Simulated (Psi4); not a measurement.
# HF/3-21G run of NF3 (nitrogen trifluoride)

Aim: the vertical ionisation energy of NF3 (nitrogen trifluoride) at HF/3-21G, from 2 runs. 

Program for the calculation: Psi4 1.11.

**Experimental background.**

NIST CCCBDB quotes, for the gas: dipole moment 0.23 D.

The results are compared with them further down.

## (1) Starting point

NF3 has 4 atoms, charge 0, and is taken as a singlet. As SMILES, `FN(F)F`. The shape is that of a PBE0-D4/def2-TZVP optimisation.

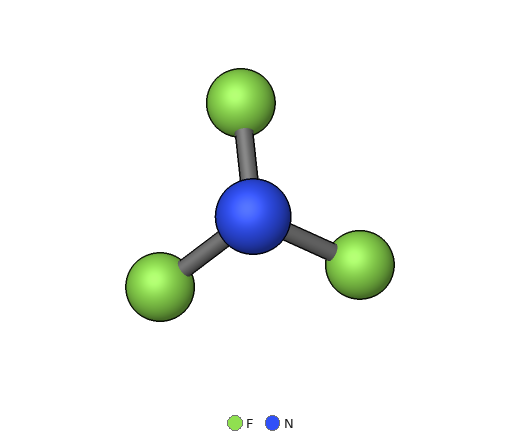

Viewed from a chosen angle; fluorine green, nitrogen blue.

## (2) A single-point energy at HF/3-21G

The input, f3n.xyz:

```xyz
4
F3N
F      0.614010     0.000340     1.066930
N      0.353420    -0.074150    -0.266250
F     -0.636280    -1.006490    -0.312240
F     -0.331150     1.080310    -0.488440
```

The input, job.py:

```python
import psi4

psi4.set_memory('2200 MB')
psi4.set_num_threads(1)
psi4.core.set_output_file('run.log', False)

with open('f3n.xyz') as f:
    atoms = ''.join(f.readlines()[2:])
molecule = psi4.geometry('0 1\n' + atoms + 'symmetry c1')

options = {'reference': 'rhf', 'puream': True, 'e_convergence': 1e-09, 'd_convergence': 1e-08, 'scf_type': 'pk'}
psi4.set_options(options)

result, w = psi4.energy("hf/3-21G", return_wfn=True)
print(f'hf/3-21G energy: {result:.10f} Eh')
```

Run with:

```bash
python job.py
```

run.log, cut to the lines that bear on the results:

```text
[...]
  Running in c1 symmetry.
[...]
  Nuclear repulsion =  134.276059580442933
[...]
  Multiplicity = 1
[...]
  Nalpha       = 17
  Nbeta        = 17
[...]
    Number of basis functions: 36
[...]
   @RHF iter   1:  -350.47282747766121   -5.94370e-01   1.53921e-02 DIIS/ADIIS
[...]
   @RHF iter  12:  -350.62840411872634   -1.13687e-13   3.67211e-09 DIIS
[...]
    Orbital Energies [Eh]
    ---------------------
    Doubly Occupied:
       1A    -26.262148     2A    -26.261190     3A    -26.261185
       4A    -15.827797     5A     -1.805206     6A     -1.653130
       7A     -1.653121     8A     -1.100070     9A     -0.839445
      10A     -0.837477    11A     -0.837473    12A     -0.726323
      13A     -0.726320    14A     -0.673145    15A     -0.665026
      16A     -0.665022    17A     -0.542304
[...]
  @RHF Final Energy:  -350.62840411872634
   => Energetics <=
    Nuclear Repulsion Energy =            134.2760595804429329
    One-Electron Energy =                -755.1361614727231881
    Two-Electron Energy =                 270.2316977735538899
    Total Energy =                       -350.6284041187263369
[...]
 Multipole Moments:
 ------------------------------------------------------------------------------------
     Multipole            Electronic (a.u.)      Nuclear  (a.u.)        Total (a.u.)
 ------------------------------------------------------------------------------------
 L = 1.  Multiply by 2.5417464519 to convert [e a0] to [Debye]
 Dipole X            :         -0.1518681            0.2619290            0.1100609
 Dipole Y            :          0.0318917           -0.0549564           -0.0230647
 Dipole Z            :          0.1144213           -0.1973249           -0.0829036
 Magnitude           :                                                    0.1397082
[...]
```

On the terminal:

```text
hf/3-21G energy: -350.6284041187 Eh
```

Run time: 2 s. Hardware: 1 thread of Intel Xeon Platinum 8488C (Sapphire Rapids), shared host; peak memory 0.18 GiB.

## (3) The doublet cation, same level

The input, f3n.py:

```python
import psi4

psi4.set_memory(2200000000)
psi4.set_num_threads(1)
psi4.set_output_file('psi4.out', False)

mol = psi4.geometry("""
1 2
F      1.16031074     0.00064251     2.01620549
N      0.66786701    -0.14012319    -0.50313958
F     -1.20239494    -1.90199045    -0.59004809
F     -0.62578281     2.04149003    -0.92301783
units au
symmetry c1
""")

psi4.set_options({
    'basis': '3-21G',
    'reference': 'uhf',
    'puream': True,
    'e_convergence': 1e-09,
    'd_convergence': 1e-08,
    'scf_type': 'pk',
    'maxiter': 100,
})

E, wfn = psi4.energy('scf', return_wfn=True)
psi4.oeprop(wfn, 'MULLIKEN_CHARGES', 'DIPOLE', 'QUADRUPOLE')
print('E =', round(E, 9))
```

Run with:

```bash
python f3n.py
```

psi4.out:

```text
[...]
  Running in c1 symmetry.
[...]
  Nuclear repulsion =  134.276059561418833
[...]
  Multiplicity = 2
[...]
  Nalpha       = 17
  Nbeta        = 16
[...]
    Number of basis functions: 36
[...]
   @UHF iter   1:  -349.78972269729121    8.87343e-02   2.17080e-02 ADIIS/DIIS
[...]
   @UHF iter  17:  -350.14485882823129   -9.66338e-13   5.42625e-09 DIIS
[...]
   @S^2 Observed:                7.823126354E-01
[...]
    Orbital Energies [Eh]
    ---------------------
    Alpha Occupied:
       1A    -26.665384     2A    -26.664431     3A    -26.664430
       4A    -16.289605     5A     -2.187076     6A     -2.027663
       7A     -2.027657     8A     -1.510922     9A     -1.251036
      10A     -1.213200    11A     -1.213195    12A     -1.101203
      13A     -1.101201    14A     -1.039185    15A     -1.021605
      16A     -1.021600    17A     -0.998796
    Alpha Virtual:
      18A     -0.154656    19A     -0.154643    20A     -0.103705
      21A      0.836227    22A      0.870963    23A      0.870976
      24A      1.667936    25A      1.696679    26A      1.696691
[...]
  @UHF Final Energy:  -350.14485882823129
   => Energetics <=
    Nuclear Repulsion Energy =            134.2760595614188333
    One-Electron Energy =                -742.3569858398078622
    Two-Electron Energy =                 257.9360674501577364
    Total Energy =                       -350.1448588282312926
  UHF NO Occupations:
  HONO-2 :   15  A 1.9948014
  HONO-1 :   16  A 1.9944589
[...]
 Multipole Moments:
 ------------------------------------------------------------------------------------
     Multipole            Electronic (a.u.)      Nuclear  (a.u.)        Total (a.u.)
 ------------------------------------------------------------------------------------
 L = 1.  Multiply by 2.5417464519 to convert [e a0] to [Debye]
 Dipole X            :          0.2465773            0.2619290            0.5085062
 Dipole Y            :         -0.0517492           -0.0549564           -0.1067056
 Dipole Z            :         -0.1857544           -0.1973249           -0.3830793
 Magnitude           :                                                    0.6455342
 L = 2.  Multiply by 1.3450342976 to convert [e a0^2] to [Debye ang]
 Quadrupole XX       :        -43.8842958           31.7249748          -12.1593210
 Quadrupole XY       :         -8.4904641            8.4469461           -0.0435180
[...]
  Mulliken Charges: (a.u.)
   Center  Symbol    Alpha    Beta     Spin     Total
       1     F     4.55366  4.43298  0.12068  0.01337
       2     N     3.33904  2.70106  0.63797  0.95990
       3     F     4.55366  4.43296  0.12069  0.01338
       4     F     4.55365  4.43299  0.12066  0.01335
   Total alpha = 17.00000, Total beta = 16.00000, Total charge =  1.00000
```

The script printed:

```text
E = -350.144858828
```

Wall time 1.8 s (1 thread of Intel Xeon Platinum 8488C (Sapphire Rapids), shared host); peak memory 0.18 GiB.

## (4) Results

Level: HF/3-21G.

| quantity | value |
| --- | --- |
| singlet NF3: total energy | -350.62840 Eh |
| singlet NF3: dipole moment | 0.36 D |
| singlet NF3: HOMO energy | -14.76 eV |
| singlet NF3: LUMO energy | 7.07 eV |
| singlet NF3: HOMO–LUMO gap | 21.83 eV |
| doublet cation: total energy | -350.14486 Eh |
| doublet cation: HOMO energy (highest over α and β) | -27.18 eV |
| doublet cation: LUMO energy (lowest over α and β) | -11.44 eV |
| doublet cation: ⟨S²⟩ | 0.782 |
| vertical ionisation energy (to the doublet cation) | 13.158 eV |

In words: Removing an electron at fixed nuclei costs 13.16 eV (303 kcal/mol). −ε(HOMO) before ionisation, 14.76 eV, is 1.60 eV above this ionisation energy. At HF/3-21G: Experiment gives 0.23 D for the dipole moment (NIST CCCBDB), so the computed value is 0.13 D (54 %) too high.
